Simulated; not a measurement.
Two G0W0 runs on PPbS3 (P2_1/c).

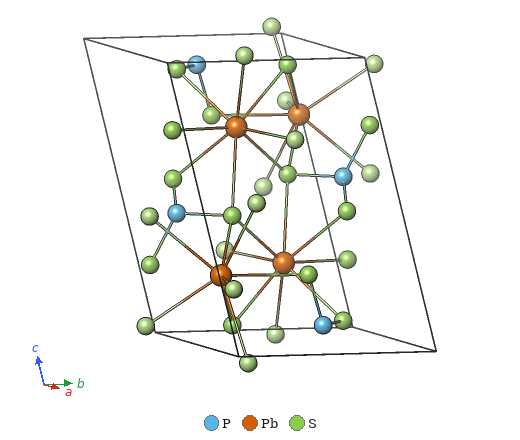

The structure (phosphorus blue, lead orange, sulfur green). Some periodic images of atoms are drawn too.

```xyz
20
Lattice="6.7201 0.0000 0.0000 0.0000 7.5417 0.0000 -6.4445 0.0000 9.4058" Properties=species:S:1:pos:R:3 pbc="T T T"
P    -3.5218    2.9523    8.7901
P    -0.2996    0.8186    4.0872
P     3.7974    4.5894    0.6157
P     0.5752    6.7231    5.3185
Pb   -2.9214    6.6307    7.0439
Pb   -0.0253    2.8599    7.0647
Pb    3.1970    0.9109    2.3618
Pb    0.3009    4.6818    2.3411
S     2.2401    6.1071    4.3495
S     2.3762    6.0328    0.5582
S    -0.8460    5.2797    5.2611
S     1.2578    2.3362    0.3534
S    -3.8673    3.7397    6.9668
S    -0.6451    0.0312    2.2639
S    -2.1006    1.5089    8.8475
S    -1.9645    1.4346    5.0562
S     4.1429    3.8020    2.4390
S     1.1217    2.2620    4.1447
S     0.9207    7.5105    7.1419
S    -0.9822    5.2054    9.0524
```

The cell and positions are those that the Materials Project relaxed with its own functionals (PBE, PBE+U or r2SCAN), kept fixed. Spin-orbit coupling is left out unless a run names it. PAW set soft_2, made with PBE.

The first (start LDA, 2×2×2 mesh, 429 empty bands, screening to 54 eV; 1 × NVIDIA GB200 (shared by 2 runs) with 24 threads of Arm Neoverse V2, shared host) gave, on its mesh: starting gap 2.25 eV, G0W0 gap 3.04 eV, RPA ε∞ (mean) 7.93, 6.7 s.

The second changes frequency model from contour deformation to plasmon pole. What does it give?

It gave: starting gap 2.25 eV, G0W0 gap 3.03 eV, RPA ε∞ (mean) 7.93, 7.3 s. The G0W0 gap moves by −0.005 eV, +0.00 eV from the start and −0.005 eV from the correction. Σc changes by +0.01 eV at the valence top and +0.01 eV at the conduction bottom, and Σx − Vxc between them by +0.00 eV.

Limits: not at the basis limit; no spin-orbit coupling; coarse k mesh.

[Paths, hosts, dates, memory and timing lines, banners, echoed tables and standing remarks are left out of the program output.]

[Logs are printed without paths, hosts, clocks, repeated set-up lines and the standing remarks that a program may print on its own settings, such as how far it seeks lower states.]

[Runs of the session that timed out or met a known fault of the program may be left out.]

[Cells called generated may have been cut or substituted from an entry of the Crystallography Open Database or the Materials Project.]

[Hosts, paths, dates, database ids (printed as entryN), source tags and the programs' standing remarks are cut or masked in the printed files.]
